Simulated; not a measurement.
**Geometry relaxation, with input and output: Pt (part 1 of 2)**

- system: Pt (slab, 4 atoms in the cell)
- method: DFT PBEsol, scalar-relativistic, plane waves, PAW, PAW set soft_1, no spin polarisation

The structure derives from an entry of the Crystallography Open Database. The input holds or restrains some coordinates. Forces given for the steps count only the free coordinates. Figures and captions count atoms from 1; the log counts them from 0 in places.

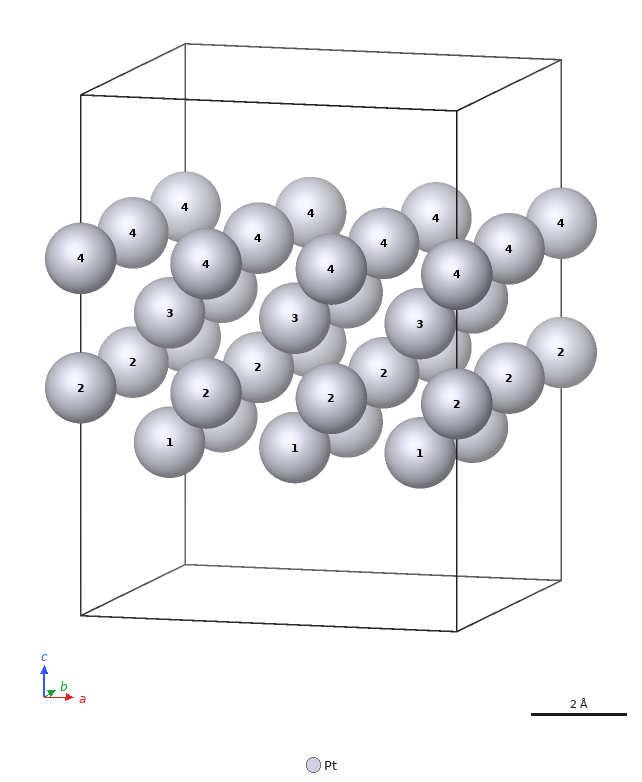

**Figure 1.** The starting structure (spheres-only view of the 3 × 2 repeat of the cell, with the vacuum cut short, seen slightly off an axis; atoms are numbered from 1 in the order of the input). An atom can appear more than once, as a periodic image.

Input
```yaml
crystal:
  lattice:
    - [2.7704032196, 0.0, 0.0]
    - [0.0, 3.9179418064, 0.0]
    - [0.0, 0.0, 18.1556048294]
  atoms:
    - { symbol: Pt, position: [0.5, 0.5, 0.3855558692] }
    - { symbol: Pt, position: [0.0, 0.0, 0.4618519564] }
    - { symbol: Pt, position: [0.5, 0.5, 0.5381480436] }
    - { symbol: Pt, position: [0.0, 0.0, 0.6144441308] }
basis:
  ecutwfc: 420
kpoints:
  mp_grid: { grid: [10, 7, 1] }
hamiltonian:
  xc: pbesol
  pseudopotentials: { kind: paw, paw: { folder: soft_1 } }
scf:
  occupations: { method: gaussian, width: 0.1 }
output:
  forces: true
  eigenvalues: true
relax:
  adjacent_minimum: "off"
  f_tol: 0.03
  max_steps: 50
  constraints: [{ sites: [0, 1] }]
efield:
  axis: 3
  dipole_correction: true
  ramp_width: 0.04
```

Launched with:
```bash
dft run input.yaml --threads 1 --pin off --max-ram 3072MiB --backend cpu --events-out ev --progress --plain --runs-dir out
```

Output
```
Warning: [file] the record states the generating functional pbe (its physics header spells it `PBE`), which answers neither for hamiltonian.xc's functional nor for the pbesol family's — results may be inconsistent (PPs are generated against a specific XC)
Engine: dft, aarch64-unknown-linux-gnu
Pseudopotentials: kind: paw
Pseudopotential: Pt, paw, valence charge 18, recommended cutoff 420 eV (normal), [file]
Functional definition: PBEsol
  exchange = pbesol_x
  correlation = pbesol_c
Crystal: 4 atoms, lattice volume = 197.066 Å³
Basis set: ecut = 420 eV, 3865 PW (Γ), exchange–correlation on 40×54×250 points (8 copies of the dense FFT grid, shifted against one another)
Bands: 44, of which v1, the nominal top of the filled ones, is band 36 counted from 1 (35 counted from 0)
Symmetry: 4 space group operations
k-points: 24 of 70
Non-local potential: Pt, projectors of the file, l = 0: 3, l = 1: 2, l = 2: 2, l = 3: 1
PAW form: soft (Blöchl's): semilocal exchange-correlation on the pseudo side does not see the compensation charge
PAW frozen core: Pt, regenerated for the run's functional, and the local potential with it (the file was generated under x = pbe(κ = 0.804, μ = 0.2195149727645171), c = pbe(β = 0.06672455060314922))
PAW one-centre angular grid: Pt, 590 points (default); XC on 64 Gauss nodes
Initial density: superposition of atomic densities (neutral atoms: chi_scale 0, normalization atom)
Initial wavefunctions: pseudopotential atomic-orbital guess
Functional: x = pbesol(κ = 0.804, μ = 0.12345679012345678), c = pbesol(β = 0.046)
SCF iter   1: F=—  HF=-49539.874906 eV  |F-HF|=—  |Δ(HF+E_count)|=         —  Δρ=5.34e-2  dr2=6.29e0  ethr=3.10e-3  p=0.000 e·Å  D=4.14e-14 V/Å  ΔV_dip=-0.00 eV  dr2_dipole=2.35e-9  V_vac-E_F(+/−)=4.86/4.86 eV  ⟨swp⟩=8.3  Hψ=4591  notcnv=0  defer=8
efield: sawtooth ramp at fractional position 0.9800 (placed from the atoms, in the widest stretch of the axis that holds none; the zero of the levels goes with the place), width 0.0400; the density the first Hamiltonian is built on has a dipole p = 0.000 e·Å; the dipole correction subtracts the counter field D = 4.14e-14 V/Å, which shifts the + side's vacuum level by -0.00 eV against the − side's; the planar-averaged density in the ramp window peaks in size at 7.9e-6 e/Å³
preconditioner: auto → LDOS  [metal: Δε(μ)=0.020 eV  Ē_g=6.887 eV  σ=0.100 eV  W_gap=0.11  n_scr=36 (ndim 8)  ℏωp=16.7 eV  f_vac=0.601  D(μ)=6.80/eV (n_scr^D=50)  β→1.0]
SCF iter   2: F=—  HF=-49539.529832 eV  |F-HF|=—  |Δ(HF+E_count)|=   3.45e-1  Δρ=4.05e-2  dr2=4.48e0  ethr=3.10e-3  p=-0.000 e·Å  D=-7.04e-6 V/Å  ΔV_dip=0.00 eV  dr2_dipole=6.27e-7  V_vac-E_F(+/−)=5.32/5.32 eV  ⟨swp⟩=3.0  Hψ=2841  notcnv=0  defer=46
SCF iter   3: F=—  HF=-49538.302994 eV  |F-HF|=—  |Δ(HF+E_count)|=    1.23e0  Δρ=1.04e-2  dr2=3.19e-1  ethr=3.10e-3  p=-0.000 e·Å  D=-9.42e-5 V/Å  ΔV_dip=0.00 eV  dr2_dipole=4.72e-7  V_vac-E_F(+/−)=5.50/5.50 eV  ⟨swp⟩=2.2  Hψ=2129  notcnv=0  defer=54
SCF iter   4: F=—  HF=-49538.244292 eV  |F-HF|=—  |Δ(HF+E_count)|=   5.87e-2  Δρ=3.61e-3  dr2=1.34e-1  ethr=4.42e-4  p=0.000 e·Å  D=8.00e-5 V/Å  ΔV_dip=-0.00 eV  dr2_dipole=2.29e-7  V_vac-E_F(+/−)=5.40/5.40 eV  ⟨swp⟩=2.4  Hψ=1944  notcnv=0  defer=52
SCF iter   5: F=—  HF=-49538.234419 eV  |F-HF|=—  |Δ(HF+E_count)|=   9.87e-3  Δρ=1.77e-3  dr2=1.84e-2  ethr=1.86e-4  p=-0.000 e·Å  D=-9.37e-6 V/Å  ΔV_dip=0.00 eV  dr2_dipole=7.13e-8  V_vac-E_F(+/−)=5.48/5.48 eV  ⟨swp⟩=2.0  Hψ=1292  notcnv=0  defer=52
SCF iter   6: F=—  HF=-49538.233380 eV  |F-HF|=—  |Δ(HF+E_count)|=   1.04e-3  Δρ=4.48e-4  dr2=8.24e-4  ethr=2.55e-5  p=0.000 e·Å  D=5.29e-5 V/Å  ΔV_dip=-0.00 eV  dr2_dipole=9.09e-8  V_vac-E_F(+/−)=5.49/5.49 eV  ⟨swp⟩=1.6  Hψ=1221  notcnv=0  defer=52
SCF iter   7: F=—  HF=-49538.233407 eV  |F-HF|=—  |Δ(HF+E_count)|=   2.69e-5  Δρ=1.44e-4  dr2=2.51e-5  ethr=1.14e-6  p=-0.000 e·Å  D=-5.71e-6 V/Å  ΔV_dip=0.00 eV  dr2_dipole=2.56e-11  V_vac-E_F(+/−)=5.48/5.48 eV  ⟨swp⟩=2.0  Hψ=1388  notcnv=0  defer=52
SCF iter   8: F=-49538.233429 eV  HF=-49538.233432 eV  |F-HF|=3.04e-6  |Δ(HF+E_count)|=   2.51e-5  Δρ=4.32e-5  dr2=4.48e-6  ethr=3.12e-8  p=0.000 e·Å  D=1.98e-5 V/Å  ΔV_dip=-0.00 eV  dr2_dipole=1.42e-8  V_vac-E_F(+/−)=5.48/5.48 eV  ⟨swp⟩=13.5  Hψ=5211  notcnv=0
SCF 1 converged in 8 iterations: F = -49538.233429 eV  dr2 = 4.48e-6
  greatest PAW one-centre occupation: 1.000 electrons in one spin orbital (limit 2), on the Pt atom at site 1 (counted from 0), in its partial waves of l = 0
relax step   1: F+E_penalty+E_count = -49538.23342938 eV  Δ(F+E_penalty+E_count) = +0.000e0 eV  max|allowed force component| = 9.889e-1 eV/Å  Δτ_max = 0.0000 Å  (8 SCF iters, dr2 threshold 2.25e-5 eV, accepted)
Initial density: handed on by an earlier stage of this run
Initial wavefunctions: those handed on with the density
SCF iter   1: F=—  HF=-49538.339258 eV  |F-HF|=—  |Δ(HF+E_count)|=         —  Δρ=1.60e-2  dr2=2.32e0  ethr=3.10e-3  p=0.000 e·Å  D=1.85e-5 V/Å  ΔV_dip=-0.00 eV  dr2_dipole=6.82e-1  V_vac-E_F(+/−)=5.41/5.41 eV  ⟨swp⟩=4.4  Hψ=2649  notcnv=0  defer=41
efield: sawtooth ramp at fractional position 0.9800 (handed on by an earlier solve), width 0.0400; the density the first Hamiltonian is built on has a dipole p = 0.000 e·Å; the dipole correction subtracts the counter field D = 1.85e-5 V/Å, which shifts the + side's vacuum level by -0.00 eV against the − side's; the planar-averaged density in the ramp window peaks in size at 1.0e-5 e/Å³
preconditioner: auto → LDOS  [metal: Δε(μ)=0.014 eV  Ē_g=7.090 eV  σ=0.100 eV  W_gap=0.08  n_scr=36 (ndim 8)  ℏωp=16.7 eV  f_vac=0.606  D(μ)=7.56/eV (n_scr^D=54)  β→1.0]
SCF iter   2: F=—  HF=-49538.301278 eV  |F-HF|=—  |Δ(HF+E_count)|=   3.80e-2  Δρ=7.22e-3  dr2=1.65e-1  ethr=3.10e-3  p=0.014 e·Å  D=1.33e-2 V/Å  ΔV_dip=-0.24 eV  dr2_dipole=4.42e-3  V_vac-E_F(+/−)=5.48/5.72 eV  ⟨swp⟩=2.0  Hψ=1373  notcnv=0  defer=56
SCF iter   3: F=—  HF=-49538.272084 eV  |F-HF|=—  |Δ(HF+E_count)|=   2.92e-2  Δρ=4.02e-3  dr2=1.31e-1  ethr=2.29e-4  p=0.014 e·Å  D=1.29e-2 V/Å  ΔV_dip=-0.23 eV  dr2_dipole=2.54e-2  V_vac-E_F(+/−)=5.37/5.60 eV  ⟨swp⟩=2.6  Hψ=2092  notcnv=0  defer=56
SCF iter   4: F=—  HF=-49538.265721 eV  |F-HF|=—  |Δ(HF+E_count)|=   6.36e-3  Δρ=2.12e-3  dr2=3.80e-2  ethr=1.82e-4  p=0.013 e·Å  D=1.15e-2 V/Å  ΔV_dip=-0.21 eV  dr2_dipole=8.31e-3  V_vac-E_F(+/−)=5.40/5.61 eV  ⟨swp⟩=1.4  Hψ=1009  notcnv=0  defer=56
SCF iter   5: F=—  HF=-49538.264345 eV  |F-HF|=—  |Δ(HF+E_count)|=   1.38e-3  Δρ=7.17e-4  dr2=3.22e-3  ethr=5.27e-5  p=0.014 e·Å  D=1.24e-2 V/Å  ΔV_dip=-0.23 eV  dr2_dipole=2.97e-4  V_vac-E_F(+/−)=5.40/5.63 eV  ⟨swp⟩=1.3  Hψ=1055  notcnv=0  defer=56
SCF iter   6: F=—  HF=-49538.264302 eV  |F-HF|=—  |Δ(HF+E_count)|=   4.29e-5  Δρ=2.22e-4  dr2=2.80e-4  ethr=4.48e-6  p=0.013 e·Å  D=1.19e-2 V/Å  ΔV_dip=-0.22 eV  dr2_dipole=8.58e-8  V_vac-E_F(+/−)=5.41/5.62 eV  ⟨swp⟩=2.0  Hψ=1422  notcnv=0  defer=56
SCF iter   7: F=—  HF=-49538.264288 eV  |F-HF|=—  |Δ(HF+E_count)|=   1.36e-5  Δρ=1.03e-4  dr2=4.40e-5  ethr=8.49e-8  p=0.013 e·Å  D=1.21e-2 V/Å  ΔV_dip=-0.22 eV  dr2_dipole=5.04e-6  V_vac-E_F(+/−)=5.41/5.63 eV  ⟨swp⟩=12.5  Hψ=5700  notcnv=0
SCF iter   8: F=-49538.264276 eV  HF=-49538.264285 eV  |F-HF|=9.20e-6  |Δ(HF+E_count)|=   2.92e-6  Δρ=5.21e-5  dr2=1.10e-5  ethr=6.11e-8  p=0.013 e·Å  D=1.20e-2 V/Å  ΔV_dip=-0.22 eV  dr2_dipole=1.51e-7  V_vac-E_F(+/−)=5.41/5.63 eV  ⟨swp⟩=8.0  Hψ=3881  notcnv=0
SCF 2 converged in 8 iterations: F = -49538.264276 eV  dr2 = 1.10e-5
  greatest PAW one-centre occupation: 1.000 electrons in one spin orbital (limit 2), on the Pt atom at site 2 (counted from 0), in its partial waves of l = 0
relax step   2: F+E_penalty+E_count = -49538.26427613 eV  Δ(F+E_penalty+E_count) = -3.085e-2 eV  max|allowed force component| = 8.254e-1 eV/Å  Δτ_max = 0.1364 Å  (8 SCF iters, dr2 threshold 6.11e-5 eV, accepted)
iter 1 solved again at ethr=3.61e-4 eV; its pass at ethr=3.10e-3 eV (dr2=2.60e-1 eV) is discarded
SCF iter   1: F=—  HF=-49538.314791 eV  |F-HF|=—  |Δ(HF+E_count)|=         —  Δρ=6.11e-3  dr2=2.76e-1  ethr=3.61e-4  p=0.013 e·Å  D=1.20e-2 V/Å  ΔV_dip=-0.22 eV  dr2_dipole=7.87e-2  V_vac-E_F(+/−)=5.44/5.65 eV  ⟨swp⟩=1.2  Hψ=3427  notcnv=0  defer=52
efield: sawtooth ramp at fractional position 0.9800 (handed on by an earlier solve), width 0.0400; the density the first Hamiltonian is built on has a dipole p = 0.013 e·Å; the dipole correction subtracts the counter field D = 1.20e-2 V/Å, which shifts the + side's vacuum level by -0.22 eV against the − side's; the planar-averaged density in the ramp window peaks in size at 1.3e-5 e/Å³
preconditioner: auto → LDOS  [metal: Δε(μ)=0.017 eV  Ē_g=7.065 eV  σ=0.100 eV  W_gap=0.10  n_scr=36 (ndim 8)  ℏωp=16.7 eV  f_vac=0.603  D(μ)=7.21/eV (n_scr^D=50)  β→1.0]
SCF iter   2: F=—  HF=-49538.306719 eV  |F-HF|=—  |Δ(HF+E_count)|=   8.07e-3  Δρ=2.14e-3  dr2=2.39e-2  ethr=3.61e-4  p=0.009 e·Å  D=8.42e-3 V/Å  ΔV_dip=-0.15 eV  dr2_dipole=2.15e-3  V_vac-E_F(+/−)=5.41/5.56 eV  ⟨swp⟩=2.3  Hψ=1350  notcnv=0  defer=52
SCF iter   3: F=—  HF=-49538.306038 eV  |F-HF|=—  |Δ(HF+E_count)|=   6.81e-4  Δρ=1.84e-3  dr2=1.62e-2  ethr=3.32e-5  p=0.005 e·Å  D=4.99e-3 V/Å  ΔV_dip=-0.09 eV  dr2_dipole=1.29e-4  V_vac-E_F(+/−)=5.51/5.60 eV  ⟨swp⟩=2.6  Hψ=1943  notcnv=0  defer=52
SCF iter   4: F=—  HF=-49538.302774 eV  |F-HF|=—  |Δ(HF+E_count)|=   3.26e-3  Δρ=4.84e-4  dr2=1.29e-3  ethr=2.25e-5  p=0.008 e·Å  D=6.94e-3 V/Å  ΔV_dip=-0.13 eV  dr2_dipole=5.43e-5  V_vac-E_F(+/−)=5.46/5.59 eV  ⟨swp⟩=2.0  Hψ=1564  notcnv=0  defer=52
SCF iter   5: F=—  HF=-49538.302695 eV  |F-HF|=—  |Δ(HF+E_count)|=   7.85e-5  Δρ=2.51e-4  dr2=2.53e-4  ethr=1.80e-6  p=0.008 e·Å  D=7.03e-3 V/Å  ΔV_dip=-0.13 eV  dr2_dipole=4.44e-6  V_vac-E_F(+/−)=5.46/5.59 eV  ⟨swp⟩=2.0  Hψ=1481  notcnv=0  defer=52
SCF iter   6: F=-49538.302657 eV  HF=-49538.302682 eV  |F-HF|=2.58e-5  |Δ(HF+E_count)|=   1.30e-5  Δρ=7.66e-5  dr2=2.96e-5  ethr=5.91e-8  p=0.008 e·Å  D=7.20e-3 V/Å  ΔV_dip=-0.13 eV  dr2_dipole=1.03e-6  V_vac-E_F(+/−)=5.46/5.59 eV  ⟨swp⟩=11.8  Hψ=5298  notcnv=0
SCF 3 converged in 6 iterations: F = -49538.302657 eV  dr2 = 2.96e-5
relax step   3: F+E_penalty+E_count = -49538.30265670 eV  Δ(F+E_penalty+E_count) = -3.838e-2 eV  max|allowed force component| = 9.812e-2 eV/Å  Δτ_max = 0.0737 Å  (6 SCF iters, dr2 threshold 4.26e-5 eV, accepted)
```

The PBEsol relaxation behind this (4 atoms in its input) needed 92 s on one thread of Arm Neoverse V2, with a peak memory of 0.45 GiB. The host was shared, so the time is rough. The program was a development build.
